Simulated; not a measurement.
Molecular dynamics, with input and output: C3H8CdO

System: C3H8CdO, SMILES C[CH](C)[Cd][OH].
Method: RKS revPBE-d4/def2-SVP.

The geometry comes from this level: PBE0-D4/def2-TZVP. Figures and captions count atoms from 1; the log counts them from 0 in places.

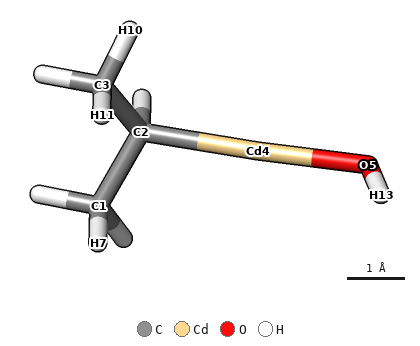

**Figure 1.** The starting structure (stick view, seen at a tilt; atoms are numbered from 1 in the order of the input). Sticks mark near contacts. Bond lengths as drawn: Cd–O 1.98 Å, C–C 1.52 Å, C–Cd 2.12 Å, C–H 1.09 to 1.10 Å and H–O 0.96 Å.

The input
```yaml
crystal:
  periodic: [false, false, false]
  atoms:
    - {symbol: C, position_ang: [-0.685212, -1.303241, 0.601883]}
    - {symbol: C, position_ang: [-0.288489, 0.161083, 0.476435]}
    - {symbol: C, position_ang: [1.080204, 0.420460, 1.090242]}
    - {symbol: Cd, position_ang: [-0.400951, 0.843010, -1.524599]}
    - {symbol: O, position_ang: [-0.596773, 1.566081, -3.357697]}
    - {symbol: H, position_ang: [-1.693007, -1.498600, 0.227514]}
    - {symbol: H, position_ang: [0.000789, -1.960546, 0.059489]}
    - {symbol: H, position_ang: [-0.660018, -1.618328, 1.653901]}
    - {symbol: H, position_ang: [-1.028603, 0.768298, 1.008595]}
    - {symbol: H, position_ang: [1.355367, 1.477752, 1.070774]}
    - {symbol: H, position_ang: [1.870461, -0.135015, 0.576651]}
    - {symbol: H, position_ang: [1.096976, 0.097119, 2.139923]}
    - {symbol: H, position_ang: [-0.030144, 1.147127, -4.008410]}
basis:
  gaussian: {orbitals: def2-SVP}
hamiltonian: {xc: {name: revPBE}, dispersion: d4}
md: {timestep: 1 fs, n_steps: 20, ensemble: nvt_nose_hoover, temperature: 700, initial_velocities: maxwell_boltzmann, seed: 890}
```

Command:
```bash
dft run in.yaml --threads 4 --pin off --events-out ev --progress --plain --max-ram 11315MiB
```

The program's output
```
Functional definition: revPBE
  name "revPBE"
  cite "Zhang & Yang, Phys. Rev. Lett. 80, 890 (1998) doi:10.1103/PhysRevLett.80.890"
  cite "Perdew, Burke & Ernzerhof, Phys. Rev. Lett. 77, 3865 (1996) doi:10.1103/PhysRevLett.77.3865"
  parameter kappa = 1.245
  parameter beta = 0.06672455060314922
  exchange = pbe_x(kappa = kappa, mu = beta*pi^2/3)
  correlation = pbe_c(beta = beta)
1389 factors; their error is unknown
mean field evaluation 1: about -9827.4915 eV, gradient 9.4e1 eV
mean field evaluation 2: about -9689.7839 eV, gradient 2.1e2 eV
mean field evaluation 4: about -9847.4600 eV, gradient 1.7e1 eV
mean field evaluation 8: about -9848.2543 eV, gradient 3.6e-1 eV
mean field evaluation 16: about -9848.2011 eV, gradient 1.4e-3 eV
mean field -9848.20106408 eV, -361.9147137546 hartree, gradient 3.6e-5 eV, S^2 0.000000; 0 other end points of the search recorded, 0 dependent functions left out
the calculation of the forces begins
reference -9848.20112184 eV, -361.9147158771 hartree; 27, 27 occupied and 100, 100 virtual orbitals, 1389 factors
md step     0: t =     0.00 fs  T =   700.0 K  F+E_penalty+E_count = -9848.99973268 eV  E_kin = 0.995302 eV  conserved = -9848.00443069 eV  (31 SCF iters)
these checks for a lower state are left out or cut short: starts, cluster_reference, orbital_swaps, neighbouring_geometries, increment
1389 factors; their error is unknown
mean field -9848.11200642 eV, -361.9114409459 hartree, gradient 1.2e-5 eV, S^2 0.000000; 0 other end points of the search recorded, 0 dependent functions left out
[... from here on the field's lines of each further geometry are left out, up to the last ...]
md step     1: t =     1.00 fs  T =   641.7 K  F+E_penalty+E_count = -9848.90958962 eV  E_kin = 0.912441 eV  conserved = -9847.99715032 eV  (32 SCF iters, 5 dispersion substeps)
md step     2: t =     2.00 fs  T =   536.6 K  F+E_penalty+E_count = -9848.75162435 eV  E_kin = 0.762982 eV  conserved = -9847.98866036 eV  (32 SCF iters, 5 dispersion substeps)
md step     3: t =     3.00 fs  T =   461.2 K  F+E_penalty+E_count = -9848.64647506 eV  E_kin = 0.655819 eV  conserved = -9847.99072083 eV  (32 SCF iters, 5 dispersion substeps)
md step     4: t =     4.00 fs  T =   410.8 K  F+E_penalty+E_count = -9848.57708076 eV  E_kin = 0.584068 eV  conserved = -9847.99315942 eV  (32 SCF iters, 5 dispersion substeps)
md step     5: t =     5.00 fs  T =   362.9 K  F+E_penalty+E_count = -9848.50725425 eV  E_kin = 0.516006 eV  conserved = -9847.99151326 eV  (32 SCF iters, 5 dispersion substeps)
md step     6: t =     6.00 fs  T =   324.2 K  F+E_penalty+E_count = -9848.45176578 eV  E_kin = 0.460970 eV  conserved = -9847.99121219 eV  (32 SCF iters, 5 dispersion substeps)
md step     7: t =     7.00 fs  T =   296.3 K  F+E_penalty+E_count = -9848.41336261 eV  E_kin = 0.421302 eV  conserved = -9847.99266153 eV  (33 SCF iters, 5 dispersion substeps)
md step     8: t =     8.00 fs  T =   272.5 K  F+E_penalty+E_count = -9848.37727293 eV  E_kin = 0.387435 eV  conserved = -9847.99065442 eV  (33 SCF iters, 5 dispersion substeps)
md step     9: t =     9.00 fs  T =   275.8 K  F+E_penalty+E_count = -9848.37731681 eV  E_kin = 0.392142 eV  conserved = -9847.98624757 eV  (33 SCF iters, 5 dispersion substeps)
md step    10: t =    10.00 fs  T =   339.1 K  F+E_penalty+E_count = -9848.47100219 eV  E_kin = 0.482219 eV  conserved = -9847.99019624 eV  (32 SCF iters, 5 dispersion substeps)
md step    11: t =    11.00 fs  T =   423.0 K  F+E_penalty+E_count = -9848.59993334 eV  E_kin = 0.601502 eV  conserved = -9848.00032229 eV  (32 SCF iters, 5 dispersion substeps)
md step    12: t =    12.00 fs  T =   445.3 K  F+E_penalty+E_count = -9848.63002620 eV  E_kin = 0.633179 eV  conserved = -9847.99933262 eV  (32 SCF iters, 5 dispersion substeps)
md step    13: t =    13.00 fs  T =   414.4 K  F+E_penalty+E_count = -9848.57618688 eV  E_kin = 0.589235 eV  conserved = -9847.99007035 eV  (33 SCF iters, 5 dispersion substeps)
md step    14: t =    14.00 fs  T =   405.9 K  F+E_penalty+E_count = -9848.56300977 eV  E_kin = 0.577086 eV  conserved = -9847.98969583 eV  (32 SCF iters, 5 dispersion substeps)
md step    15: t =    15.00 fs  T =   432.5 K  F+E_penalty+E_count = -9848.60395359 eV  E_kin = 0.614944 eV  conserved = -9847.99349886 eV  (32 SCF iters, 5 dispersion substeps)
md step    16: t =    16.00 fs  T =   459.6 K  F+E_penalty+E_count = -9848.64262131 eV  E_kin = 0.653543 eV  conserved = -9847.99438125 eV  (32 SCF iters, 5 dispersion substeps)
md step    17: t =    17.00 fs  T =   469.3 K  F+E_penalty+E_count = -9848.65542515 eV  E_kin = 0.667312 eV  conserved = -9847.99431048 eV  (32 SCF iters, 5 dispersion substeps)
md step    18: t =    18.00 fs  T =   460.2 K  F+E_penalty+E_count = -9848.64071697 eV  E_kin = 0.654336 eV  conserved = -9847.99351797 eV  (32 SCF iters, 5 dispersion substeps)
md step    19: t =    19.00 fs  T =   442.4 K  F+E_penalty+E_count = -9848.61254889 eV  E_kin = 0.629006 eV  conserved = -9847.99163872 eV  (31 SCF iters, 5 dispersion substeps)
the calculation of the forces begins
reference -9847.82529807 eV, -361.9009046083 hartree; 27, 27 occupied and 100, 100 virtual orbitals, 1389 factors
1389 factors; their error is unknown
mean field evaluation 192: about -9847.8694 eV, gradient 4.2e-1 eV
mean field -9847.82523991 eV, -361.9009024709 hartree, gradient 2.2e-5 eV, S^2 0.000000; 1 other end points of the search recorded, 0 dependent functions left out
the calculation of the forces begins
reference -9847.82529807 eV, -361.9009046083 hartree; 27, 27 occupied and 100, 100 virtual orbitals, 1389 factors
md step    20: t =    20.00 fs  T =   435.7 K  F+E_penalty+E_count = -9848.60070808 eV  E_kin = 0.619559 eV  conserved = -9847.99022496 eV  (31 SCF iters, 5 dispersion substeps)
```

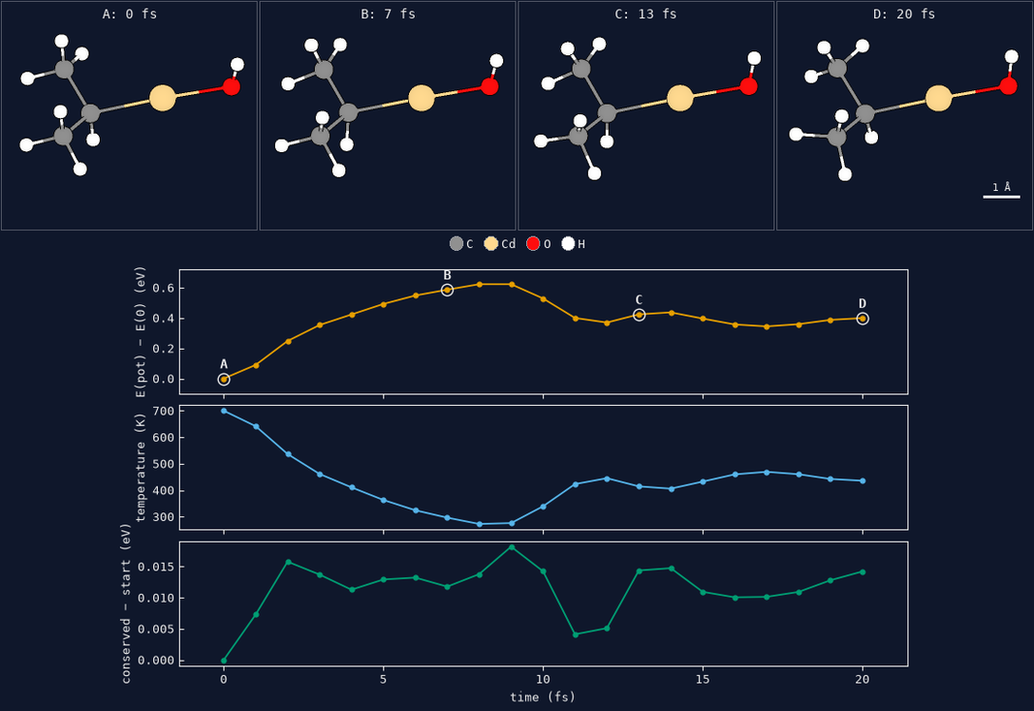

**Figure 2.** Frames of the molecular dynamics (ball-and-stick, seen at a tilt) above the curves, on which the letters mark them. The trajectory kept here has 21 frames over 20 fs. The temperature starts at 700 K, ranges from 272 to 700 K and averages 430 K over the second half. The potential energy ends 0.399 eV above its first value. The conserved quantity stays within 0.018 eV. After an unweighted best fit of the last frame on the first, the root-mean-square displacement is 0.28 Å, and H12 has moved furthest (0.54 Å).

```
Total energy: -9848.60076625 eV, -361.9294025382 hartree
Atom 0 at    -0.699174    -1.336322     0.645768 Å, force     2.232809    -1.340072     0.140399 eV/Å
Atom 1 at    -0.293741     0.135995     0.494037 Å, force     1.180531     0.570136     0.598415 eV/Å
Atom 2 at     1.129011     0.443589     1.180726 Å, force    -1.805280     0.823502    -2.454925 eV/Å
Atom 3 at    -0.409253     0.833222    -1.543795 Å, force     0.163370    -0.130748     0.387464 eV/Å
Atom 4 at    -0.589350     1.639490    -3.362720 Å, force    -0.735394     0.254410     0.294875 eV/Å
Atom 5 at    -1.764264    -1.516029     0.597656 Å, force    -0.920098    -0.110288    -0.204811 eV/Å
Atom 6 at    -0.163621    -2.037838    -0.142627 Å, force    -0.913564     1.140639     1.103888 eV/Å
Atom 7 at    -0.327570    -1.776490     1.651166 Å, force    -0.501226     0.578301    -0.870758 eV/Å
Atom 8 at    -0.981946     0.864713     0.967643 Å, force    -0.432952    -0.353138     0.181591 eV/Å
Atom 9 at     1.539279     1.392207     0.797019 Å, force     0.227443     0.124816    -0.394339 eV/Å
Atom 10 at     1.788635    -0.351873     0.916279 Å, force     1.152212    -0.980040    -0.041175 eV/Å
Atom 11 at     1.089370     0.648233     2.223109 Å, force    -0.364616    -0.379645     1.811697 eV/Å
Atom 12 at     0.187384     1.398869    -3.872104 Å, force     0.716766    -0.197874    -0.552322 eV/Å
Dipole moment:     0.237155    -0.220393     0.274923 e Å
```

Trajectory as extended XYZ (Å, eV, eV/Å), 8 of the 21 frames kept, from step=0 to step=20
```
13
Properties=species:S:1:pos:R:3:forces:R:3 step=0 time_fs=0.0 energy=-9848.99973 temperature=700.0
C    -0.6852   -1.3032    0.6019    0.0045   0.1758  -0.0588
C    -0.2885    0.1611    0.4764    0.1180  -0.0916  -0.1001
C     1.0802    0.4205    1.0902   -0.1529   0.0217  -0.1021
Cd   -0.4010    0.8430   -1.5246    0.0707  -0.0967   0.0749
O    -0.5968    1.5661   -3.3577   -0.6058   0.6005   0.1528
H    -1.6930   -1.4986    0.2275   -0.5185  -0.1150  -0.1952
H     0.0008   -1.9605    0.0595    0.3436  -0.3453  -0.2752
H    -0.6600   -1.6183    1.6539    0.0057  -0.1704   0.5123
H    -1.0286    0.7683    1.0086   -0.3902   0.3279   0.2524
H     1.3554    1.4778    1.0708    0.1564   0.5437  -0.0085
H     1.8705   -0.1350    0.5767    0.4122  -0.2782  -0.2563
H     1.0970    0.0971    2.1399    0.0244  -0.1522   0.5176
H    -0.0301    1.1471   -4.0084    0.5318  -0.4203  -0.5138
13
Properties=species:S:1:pos:R:3:forces:R:3 step=3 time_fs=3.0 energy=-9848.64647 temperature=461.2
C    -0.6654   -1.3223    0.6164   -2.7081   1.6642  -0.7039
C    -0.2699    0.1733    0.4896   -1.3400  -0.6724  -0.4956
C     1.0625    0.4427    1.0804    2.4269  -1.3684   1.8185
Cd   -0.4023    0.8420   -1.5290    0.0446  -0.1706   0.4709
O    -0.5944    1.5726   -3.3473   -0.3356   0.4280  -0.4005
H    -1.7583   -1.4295    0.2499    1.0984   0.0276   0.5043
H    -0.1285   -1.9988    0.0096    1.3592  -1.1938  -0.9208
H    -0.6645   -1.6242    1.6557    0.1913  -0.4318   0.9421
H    -1.0909    0.6709    1.0630    0.3690   0.4408  -0.2019
H     1.4928    1.4815    1.0173   -0.5198  -0.3823   0.2374
H     1.9075   -0.2469    0.6607   -1.1503   0.8432   0.1945
H     1.0112    0.0535    2.1964    0.3277   1.0030  -1.2884
H     0.0053    1.1925   -4.0065    0.2368  -0.1876  -0.1567
13
Properties=species:S:1:pos:R:3:forces:R:3 step=6 time_fs=6.0 energy=-9848.45177 temperature=324.2
C    -0.6623   -1.3319    0.6258   -0.5504  -0.5808  -0.9448
C    -0.2606    0.1808    0.4993   -2.0576  -0.9852  -0.6719
C     1.0609    0.4560    1.0825    2.5120  -1.0044   1.6975
Cd   -0.4035    0.8409   -1.5331    0.0297  -0.2481   0.7793
O    -0.5936    1.5815   -3.3392    0.6636  -0.0888  -1.6440
H    -1.7447   -1.3609    0.3094    0.3928  -0.2596   0.2585
H    -0.1601   -2.1130   -0.0948   -0.2572   1.2139   1.3253
H    -0.6528   -1.6618    1.7208    0.3114   0.0296  -0.9103
H    -1.1240    0.6120    1.1013    0.8371   0.5160  -0.5225
H     1.5876    1.4587    0.9831   -0.8933  -0.5221   0.2946
H     1.8593   -0.2956    0.7551   -0.6774   0.5675  -0.3091
H     0.9525    0.0885    2.1598    0.4722   0.9765  -0.2778
H     0.0574    1.2224   -4.0149   -0.7829   0.3855   0.9251
13
Properties=species:S:1:pos:R:3:forces:R:3 step=9 time_fs=9.0 energy=-9848.37732 temperature=275.8
C    -0.6632   -1.3442    0.6290    1.0911  -0.3894  -0.2060
C    -0.2650    0.1812    0.5040   -0.8002  -1.3041  -1.0218
C     1.0759    0.4625    1.0958    0.0219  -0.2128  -0.0631
Cd   -0.4048    0.8396   -1.5366   -0.0100  -0.2474   0.9153
O    -0.5904    1.5904   -3.3388   -0.8097   0.6509  -0.0979
H    -1.7074   -1.3139    0.3885   -1.3897  -0.4774  -0.2758
H    -0.2024   -2.1393   -0.1020   -0.2343   1.3052   1.2156
H    -0.6153   -1.6993    1.7208    0.2923   0.1800  -0.9978
H    -1.0939    0.5994    1.1000    0.0465   0.8590  -0.0747
H     1.6131    1.4015    0.9715   -0.2177   0.7921  -0.0449
H     1.7636   -0.3066    0.8215    1.1066  -1.0152  -0.9123
H     0.9307    0.2016    2.1136    0.1818   0.2334   2.2141
H     0.0609    1.2758   -3.9635    0.7212  -0.3746  -0.6507
13
Properties=species:S:1:pos:R:3:forces:R:3 step=11 time_fs=11.0 energy=-9848.59993 temperature=423.0
C    -0.6605   -1.3540    0.6300   -0.6494   1.5178   0.2155
C    -0.2719    0.1764    0.5033    0.1308  -1.2604  -0.9325
C     1.0874    0.4653    1.1056   -0.6550  -1.1648   0.5582
Cd   -0.4056    0.8386   -1.5386   -0.0014  -0.2447   0.9311
O    -0.5898    1.5979   -3.3396   -0.8430   0.6179  -0.0596
H    -1.7358   -1.3045    0.4317   -0.5960  -0.5659  -0.1363
H    -0.2417   -2.0955   -0.0487    0.6234  -0.1745  -0.4349
H    -0.5761   -1.7166    1.6734    0.2803  -0.0213   0.1656
H    -1.0660    0.6298    1.0923   -0.4257   0.8725   0.1453
H     1.6146    1.3918    0.9639    0.1436   1.1342  -0.3363
H     1.7396   -0.3498    0.8267    0.9173  -0.5550  -0.4562
H     0.9277    0.2935    2.1690    0.3097   0.1996   1.0139
H     0.0846    1.3000   -3.9468    0.7653  -0.3555  -0.6737
13
Properties=species:S:1:pos:R:3:forces:R:3 step=14 time_fs=14.0 energy=-9848.56301 temperature=405.9
C    -0.6628   -1.3575    0.6334   -2.7604   2.7165   0.4635
C    -0.2814    0.1623    0.4975    0.2307  -0.2188   0.2057
C     1.1017    0.4625    1.1245    0.1502  -1.1368   1.3907
Cd   -0.4069    0.8370   -1.5409    0.0674  -0.2472   0.8394
O    -0.5915    1.6115   -3.3423    0.8414  -0.1029  -1.4296
H    -1.8034   -1.3317    0.4888    1.0547  -0.5935   0.0452
H    -0.2456   -2.0623   -0.0222    1.0467  -1.1316  -1.7064
H    -0.4969   -1.7468    1.6277    0.2279  -0.1439   1.1598
H    -1.0486    0.7297    1.0853    0.1029  -0.0454  -0.4017
H     1.6209    1.4418    0.9290   -0.3930  -0.4782  -0.2790
H     1.7570   -0.4346    0.8120   -0.1790   1.2466   0.5648
H     0.9484    0.4427    2.2971    0.5348  -0.2078  -1.6327
H     0.1537    1.3197   -3.9512   -0.9246   0.3431   0.7802
13
Properties=species:S:1:pos:R:3:forces:R:3 step=17 time_fs=17.0 energy=-9848.65543 temperature=469.3
C    -0.6818   -1.3447    0.6397    0.3087  -0.9086  -0.0721
C    -0.2892    0.1465    0.4928    0.4068   0.8252   0.8966
C     1.1164    0.4521    1.1525   -0.1637   0.3225   0.1618
Cd   -0.4081    0.8352   -1.5426    0.1068  -0.1893   0.6249
O    -0.5899    1.6250   -3.3516   -0.2105   0.2017  -0.2998
H    -1.7964   -1.4081    0.5476    0.3618  -0.3577  -0.1077
H    -0.1777   -2.0982   -0.1114   -0.7660   1.3428   0.8745
H    -0.4017   -1.7824    1.6592   -0.2709   0.5420  -0.6005
H    -1.0255    0.8275    1.0472    0.3139  -0.7997  -0.5503
H     1.5975    1.4591    0.8704   -0.4651  -1.1278  -0.1353
H     1.7679   -0.4269    0.8395    0.0227   0.9296   0.6378
H     1.0114    0.5736    2.3046    0.1922  -0.7280  -1.2756
H     0.1639    1.3609   -3.9063    0.1633  -0.0526  -0.1545
13
Properties=species:S:1:pos:R:3:forces:R:3 step=20 time_fs=20.0 energy=-9848.60071 temperature=435.7
C    -0.6992   -1.3363    0.6458    2.2328  -1.3401   0.1404
C    -0.2937    0.1360    0.4940    1.1805   0.5701   0.5984
C     1.1290    0.4436    1.1807   -1.8053   0.8235  -2.4549
Cd   -0.4093    0.8332   -1.5438    0.1634  -0.1307   0.3875
O    -0.5894    1.6395   -3.3627   -0.7354   0.2544   0.2949
H    -1.7643   -1.5160    0.5977   -0.9201  -0.1103  -0.2048
H    -0.1636   -2.0378   -0.1426   -0.9136   1.1406   1.1039
H    -0.3276   -1.7765    1.6512   -0.5012   0.5783  -0.8708
H    -0.9819    0.8647    0.9676   -0.4330  -0.3531   0.1816
H     1.5393    1.3922    0.7970    0.2274   0.1248  -0.3943
H     1.7886   -0.3519    0.9163    1.1522  -0.9800  -0.0412
H     1.0894    0.6482    2.2231   -0.3646  -0.3796   1.8117
H     0.1874    1.3989   -3.8721    0.7168  -0.1979  -0.5523
```

Results in brief

```json
{"quantity": "outcome", "value": "finished"}
{"quantity": "mean temperature over the second half", "value": "430 K"}
{"quantity": "trajectory", "value": "20 steps, 20 fs"}
{"quantity": "ensemble", "value": "nvt_nose_hoover"}
{"quantity": "temperature in the input", "value": "700 K"}
{"quantity": "time step", "value": "1 fs"}
{"quantity": "potential energy (last step)", "value": "−9848.6008 eV"}
{"quantity": "mean-field energy (last step)", "value": "−9847.8253 eV"}
{"quantity": "dispersion energy (last step)", "value": "−0.7755 eV"}
{"quantity": "SCF solution under orbital rotations (last step)", "value": "stable"}
{"quantity": "largest force (length of the vector) (last step)", "value": "3.157 eV/Å"}
{"quantity": "dipole moment (last step)", "value": "2.04 D"}
{"quantity": "hardware", "value": "4 threads of Arm Neoverse V2, 23 GiB of memory available, shared host"}
{"quantity": "wall time", "value": "29 s (CPU time 1.8 min)"}
{"quantity": "peak memory", "value": "0.64 GiB"}
```

Remarks

So short a trajectory is not equilibrated. The temperature stays far from the 700 K of the thermostat over the second half: the run isn't equilibrated.
